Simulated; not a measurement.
# The energy per atom of Lu (hcp)

Aim: the relaxed structure and energy per atom of Lu (hcp), a reference for formation energies.

Calculated with an electronic-structure code; plane-wave PAW DFT, PBEsol; relaxation of a reference phase for chemical potentials; PAW set soft_1.

### Step 1. The starting structure

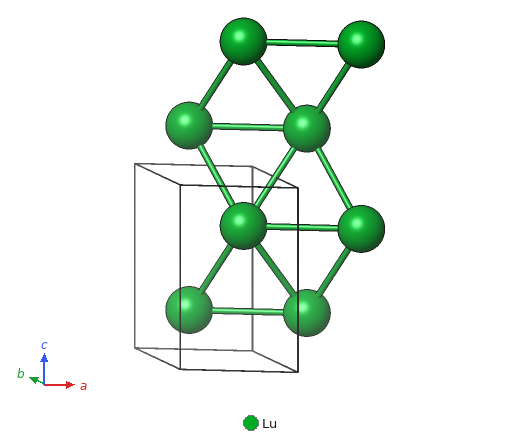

Start, viewed slightly off an axis; lutetium green. 2×1×2 cells are drawn.

### Step 2. Reference phase

Cell and atoms are relaxed together, until forces and stress fall under their thresholds.

Lu.pbesol/input.yaml reads:

```yaml
crystal:
  lattice:
    - [3.5031, 0.0, 0.0]
    - [-1.75155, 3.033773592, 0.0]
    - [0.0, 0.0, 5.5509]
  atoms:
    - { symbol: Lu, position: [0.3333333333, 0.6666666667, 0.25] }
    - { symbol: Lu, position: [0.6666666667, 0.3333333333, 0.75] }
basis:
  ecutwfc: 420
  xc_grid: 2
hamiltonian:
  xc: pbesol
  pseudopotentials: { kind: paw, paw: { folder: soft_1 }, xc_functional: pbe }
kpoints:
  mp_grid: { grid: [13, 13, 7] }
scf:
  occupations: { method: fermi_dirac, width: 0.05 }
  max_iter: 150
output:
  forces: true
  stress: true
relax:
  f_tol: 0.01
  max_steps: 60
  cell: {}
checkpoint:
  write: "../Lu.pbesol.run"
  compress: false
  write_wavefunctions: false
  write_every: 100000
```

On the command line:

```sh
dft run input.yaml --threads 4 --pin off --max-ram 13189MiB --backend cpu --events-out ev --progress --plain --runs-dir out
```

Numbers of over 12 decimals in the logs are rounded to 6 here.

Output:

```text
[... repeated set-up lines and file paths are left out, and long positions are rounded to six places ...]
band count auto-derived: 31 (N_el = 50.0; filled up to band 25; 30 by the electrons, moments and atoms)
Engine: dft, aarch64-unknown-linux-gnu
Pseudopotentials: kind: paw
Pseudopotential: Lu, paw, valence charge 25, recommended cutoff 420 eV (normal), soft_1/Lu.paw
Functional definition: PBEsol
  exchange = pbesol_x
  correlation = pbesol_c
Crystal: 2 atoms, lattice volume = 58.993 Å³
Basis set: ecut = 420 eV, 1117 PW (Γ), exchange–correlation on 48×48×80 points (8 copies of the dense FFT grid, shifted against one another)
Bands: 31, of which v1, the nominal top of the filled ones, is band 25 counted from 1 (24 counted from 0)
Symmetry: 24 space group operations
Space group: P63/mmc (ITA 194), of the structure as read, at distance tolerance 3.9e-5 Å
k-points: 84 of 1183
Non-local potential: Lu, projectors of the file, l = 0: 3, l = 1: 2, l = 2: 2, l = 3: 3
PAW form: soft (Blöchl's): semilocal exchange-correlation on the pseudo side does not see the compensation charge
PAW frozen core: Lu, regenerated for the run's functional, and the local potential with it (the file was generated under x = pbe(κ = 0.804, μ = 0.219515), c = pbe(β = 0.066725))
PAW one-centre angular grid: Lu, 590 points (default); XC on 64 Gauss nodes
Initial density: superposition of atomic densities (chi_scale 0.1, normalization cell)
Initial wavefunctions: pseudopotential atomic-orbital guess
Functional: x = pbesol(κ = 0.804, μ = 0.123457), c = pbesol(β = 0.046)
SCF iter   1: F=—  HF=-29224.248824 eV  |F-HF|=—  |Δ(HF+E_count)|=         —  Δρ=1.66e-2  dr2=2.41e-1  ethr=3.10e-3  ⟨swp⟩=5.4  Hψ=11184  notcnv=0
preconditioner: auto → Kerker (q_TF=auto, 2.654 Å⁻¹)  [metal: Δε(μ)=0.009 eV  Ē_g=12.265 eV  σ=0.050 eV  W_gap=0.05  n_scr=22 (ndim 8)  ℏωp=32.8 eV  f_vac=0.000  D(μ)=3.79/eV (n_scr^D=36)]
SCF iter   2: F=—  HF=-29224.196852 eV  |F-HF|=—  |Δ(HF+E_count)|=   5.20e-2  Δρ=1.14e-2  dr2=1.13e-1  ethr=4.82e-4  ⟨swp⟩=3.0  Hψ=6209  notcnv=0  defer=50
SCF iter   3: F=—  HF=-29224.182988 eV  |F-HF|=—  |Δ(HF+E_count)|=   1.39e-2  Δρ=6.29e-3  dr2=1.23e-2  ethr=2.26e-4  ⟨swp⟩=4.1  Hψ=5889  notcnv=0  defer=50
SCF iter   4: F=—  HF=-29224.177843 eV  |F-HF|=—  |Δ(HF+E_count)|=   5.14e-3  Δρ=1.85e-3  dr2=2.74e-3  ethr=2.46e-5  ⟨swp⟩=3.1  Hψ=7909  notcnv=0  defer=47
SCF iter   5: F=—  HF=-29224.173963 eV  |F-HF|=—  |Δ(HF+E_count)|=   3.88e-3  Δρ=7.58e-4  dr2=3.06e-4  ethr=5.47e-6  ⟨swp⟩=3.1  Hψ=6350  notcnv=0  defer=47
SCF iter   6: F=—  HF=-29224.173320 eV  |F-HF|=—  |Δ(HF+E_count)|=   6.43e-4  Δρ=2.22e-4  dr2=2.70e-5  ethr=6.12e-7  ⟨swp⟩=3.1  Hψ=5937  notcnv=0  defer=47
SCF iter   7: F=—  HF=-29224.173236 eV  |F-HF|=—  |Δ(HF+E_count)|=   8.41e-5  Δρ=1.37e-4  dr2=8.36e-6  ethr=5.39e-8  ⟨swp⟩=3.1  Hψ=6539  notcnv=0  defer=47
SCF iter   8: F=—  HF=-29224.173211 eV  |F-HF|=—  |Δ(HF+E_count)|=   2.50e-5  Δρ=3.78e-5  dr2=5.83e-7  ethr=1.67e-8  ⟨swp⟩=3.0  Hψ=6202  notcnv=0  defer=47
SCF iter   9: F=-29224.173213 eV  HF=-29224.173213 eV  |F-HF|=1.82e-10  |Δ(HF+E_count)|=   2.24e-6  Δρ=2.95e-6  dr2=3.69e-9  ethr=2.00e-10  ⟨swp⟩=8.0  Hψ=16790  notcnv=0
SCF 1 converged in 9 iterations: F = -29224.173213 eV  dr2 = 3.69e-9
  greatest PAW one-centre occupation: 0.998 electrons in one spin orbital (limit 2), on the Lu atom at site 1 (counted from 0), in its partial waves of l = 0
relax step   1: F+E_penalty+E_count = -29224.17321321 eV  Δ(F+E_penalty+E_count) = +0.000e0 eV  max|allowed force component| = 3.701e-17 eV/Å  Δτ_max = 0.0000 Å  P = -3.095 GPa  Ω = 58.993 Å³  (9 SCF iters, dr2 threshold 1.00e-7 eV, accepted)
[... the SCF cycles and remarks between the steps are left out from here to the last step ...]
relax step   2: F+E_penalty+E_count = -29224.21759971 eV  Δ(F+E_penalty+E_count) = -4.439e-2 eV  max|allowed force component| = 4.857e-17 eV/Å  Δτ_max = 0.0000 Å  P = +0.393 GPa  Ω = 54.613 Å³  energy of the carried Pulay correction = +1.364e-3 eV  (7 SCF iters, dr2 threshold 2.00e-7 eV, accepted)
relax step   3: F+E_penalty+E_count = -29224.21822578 eV  Δ(F+E_penalty+E_count) = -6.261e-4 eV  max|allowed force component| = 5.602e-17 eV/Å  Δτ_max = 0.0000 Å  P = -0.009 GPa  Ω = 55.041 Å³  energy of the carried Pulay correction = +1.229e-3 eV  (4 SCF iters, dr2 threshold 2.00e-7 eV, accepted)
relax step   4: F+E_penalty+E_count = -29224.21824614 eV  Δ(F+E_penalty+E_count) = -2.036e-5 eV  max|allowed force component| = 1.110e-16 eV/Å  Δτ_max = 0.0000 Å  P = -0.001 GPa  Ω = 55.032 Å³  energy of the carried Pulay correction = +1.232e-3 eV  (4 SCF iters, dr2 threshold 1.53e-8 eV, accepted)
Basis set: ecut = 420 eV, 1085 PW (Γ), exchange–correlation on 48×48×72 points (8 copies of the dense FFT grid, shifted against one another)
Initial wavefunctions: pseudopotential atomic-orbital guess (no wavefunctions were taken with the density)
iter 1 solved again at ethr=2.13e-8 eV; its pass at ethr=3.10e-3 eV (dr2=1.07e-5 eV) is discarded
SCF iter   1: F=—  HF=-29224.217219 eV  |F-HF|=—  |Δ(HF+E_count)|=         —  Δρ=6.61e-5  dr2=4.95e-7  ethr=2.13e-8  ⟨swp⟩=6.9  Hψ=26493  notcnv=0
SCF iter   2: F=—  HF=-29224.217208 eV  |F-HF|=—  |Δ(HF+E_count)|=   1.11e-5  Δρ=5.83e-5  dr2=1.00e-6  ethr=9.90e-10  ⟨swp⟩=3.7  Hψ=7760  notcnv=0
SCF iter   3: F=—  HF=-29224.217208 eV  |F-HF|=—  |Δ(HF+E_count)|=   2.59e-7  Δρ=2.88e-5  dr2=1.60e-7  ethr=9.90e-10  ⟨swp⟩=3.1  Hψ=5795  notcnv=0
SCF iter   4: F=—  HF=-29224.217208 eV  |F-HF|=—  |Δ(HF+E_count)|=   2.12e-8  Δρ=7.51e-6  dr2=1.21e-8  ethr=3.21e-10  ⟨swp⟩=2.1  Hψ=4845  notcnv=0
SCF iter   5: F=—  HF=-29224.217208 eV  |F-HF|=—  |Δ(HF+E_count)|=   6.11e-9  Δρ=1.58e-6  dr2=2.78e-10  ethr=2.41e-11  ⟨swp⟩=3.6  Hψ=6350  notcnv=0
SCF iter   6: F=—  HF=-29224.217208 eV  |F-HF|=—  |Δ(HF+E_count)|=  6.11e-10  Δρ=3.75e-7  dr2=3.15e-11  ethr=1.00e-12  ⟨swp⟩=2.6  Hψ=4955  notcnv=0
SCF iter   7: F=-29224.217208 eV  HF=-29224.217208 eV  |F-HF|=7.28e-12  |Δ(HF+E_count)|=  3.64e-12  Δρ=1.19e-7  dr2=4.51e-12  ethr=1.00e-12  ⟨swp⟩=9.4  Hψ=18871  notcnv=0
SCF 5 converged in 7 iterations: F = -29224.217208 eV  dr2 = 4.51e-12
relax step   5: F+E_penalty+E_count = -29224.21720763 eV  Δ(F+E_penalty+E_count) = +1.039e-3 eV  max|allowed force component| = 1.087e-16 eV/Å  Δτ_max = 0.0000 Å  P = -0.015 GPa  Ω = 55.032 Å³  stress off target by 1.88e-2 GPa  SCF on the basis re-selected at this cell (its energy is not comparable with the rows above)  (7 SCF iters)
basis re-selected at this cell: Δ(F+E_penalty+E_count) = +1.039e-3 eV, ΔP = -0.015 GPa vs the last step (what re-selecting the basis moved, of the pressure what is left beyond the Pulay correction that the steps carried, after the strain that the cell walked [...]
SCF converged after 7 iterations
Free energy (F): -29224.217208 eV
Harris-Foulkes:  -29224.217208 eV  (|F-HF|=7.28e-12)
Internal energy: -29224.189153 eV  (E = F + TS)
E sigma→0 (E₀):  -29224.203180 eV
Entropy (-TS):   -0.028055 eV (-14.027 meV/atom)
Fermi energy:    14.447292 eV
--- Per-component energies (eV) ---
  E_band       = 34.285521
  E_kinetic    = 836.778680
  E_local      = -13408.071643  (includes V_loc(G=0)·N_el)
  E_nonlocal   = 1370.606040
  E_hartree    = 5592.878215
  E_xc         = -412.087533
  E_vxc        = -503.506230  (∫ρ·V_xc dr)
  E_paw        = -14600.042838  (= ΣΔE_a)
  E_vpaw       = 552.722249  (= ΣTr[D̂ρ^β])
  E_aug_tail   = -0.000035  (compensation charges beyond the density's cutoff)
  E_ewald      = -8606.633808
  E_core_change = 2.383769  (= ΣΔE_core)
  E_smearing   = -0.028055  (= −TS)
  E_closure    = -0.000000  (closes the sum)
  Σ components = -29224.217208   (vs F -29224.217208, Δ=0.00e0)
--- Forces (eV/Å), atoms counted from 1 ---
  atom   1  Lu    -0.00000000    -0.00000000     0.00000000
  atom   2  Lu     0.00000000     0.00000000    -0.00000000
  max |Σ_I F_I| component: 4.63e-18 eV/Å
--- Stress (GPa, compression-positive) ---
       -0.013754       0.000000       0.000000
        0.000000      -0.013754       0.000000
        0.000000       0.000000      -0.018808
  P = ⅓ Tr σ = -0.0154 GPa (-0.154 kbar)
--- Relaxed structure (4 steps of the walk, 4 accepted, 1 SCFs on fresh bases) ---
  F+E_penalty+E_count = -29224.21720763 eV   max|allowed force component| = 1.087e-16 eV/Å   (the final SCF, on the basis selected at the relaxed cell)
  cell:  # Å, volume = 55.0321 Å³
    - [3.446787, 0.0, 0]
    - [-1.723394, 2.985005, 0]
    - [0, 0, 5.348797]
  atoms:
    - { symbol: Lu, position: [0.333333, 0.666667, 0.250000] }
    - { symbol: Lu, position: [0.666667, 0.333333, 0.750000] }
```

It took 12 s on 4 threads of Arm Neoverse V1, shared host; peak memory 0.44 GiB; 45 s of CPU time.

The steps of the relaxation:

| step | energy less that of the first step (eV) | largest force component (eV/Å) | pressure (GPa) | volume (Å³) |
| --- | --- | --- | --- | --- |
| 1 | 0.0000 | 0.0000 | -3.10 | 58.99 |
| 2 | -0.0444 | 0.0000 | 0.39 | 54.61 |
| 3 | -0.0450 | 0.0000 | -0.01 | 55.04 |
| 4 | -0.0450 | 0.0000 | 0.00 | 55.03 |
| 5* | -0.0440 | 0.0000 | -0.02 | 55.03 |

Relaxation steps marked * repeat the geometry before them on a plane-wave basis chosen anew for their cell, so energy and pressure can jump there.

The run keeps the 24 symmetry operations that it works with, so distortions that break them were not tested.

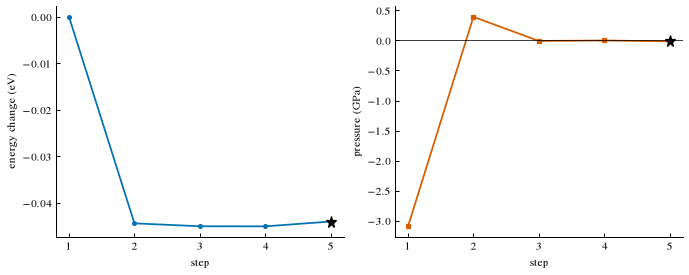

Energy and pressure along the relaxation. Stars mark steps on a basis chosen anew.

```
conventional cell, symmetrised  before  after  change
                         a (Å)   3.503  3.447  -1.6 %
                         b (Å)   3.503  3.447  -1.6 %
                         c (Å)   5.551  5.349  -3.6 %
              volume (Å³/atom)   29.50  27.52  -6.7 %
```

The relaxed structure:

```
Lu
1.0
     3.44679    0.00000    0.00000
    -1.72339    2.98501    0.00000
     0.00000    0.00000    5.34880
Lu
2
Cartesian
  0.0000 1.9900 1.3372
  1.7234 0.9950 4.0116
```

This step gave:

* energy per atom on the program's zero: -14612.1016 eV

The relaxation ends with a pressure of -0.02 GPa.

### Step 3. Outcome

```json
{
  "volume per atom, start and end": "29.50 and 27.52 Å³",
  "cell vectors at the end, lengths": "3.447, 3.447, 5.349 Å"
}
```

What this shows: The cell shrank by 6.7 % in volume. The energy per atom is on the program's own zero and has a meaning only in differences between runs alike.

[Logs are printed without paths, hosts, clocks, repeated set-up lines and the standing remarks that a program may print on its own settings, such as how far it seeks lower states.]

[Elemental Th, Pa, Ac and Ra were run at their measured lattice, without relaxation.]

[Hosts, paths, dates, database ids (printed as entryN), source tags and the programs' standing remarks are cut or masked in the printed files.]
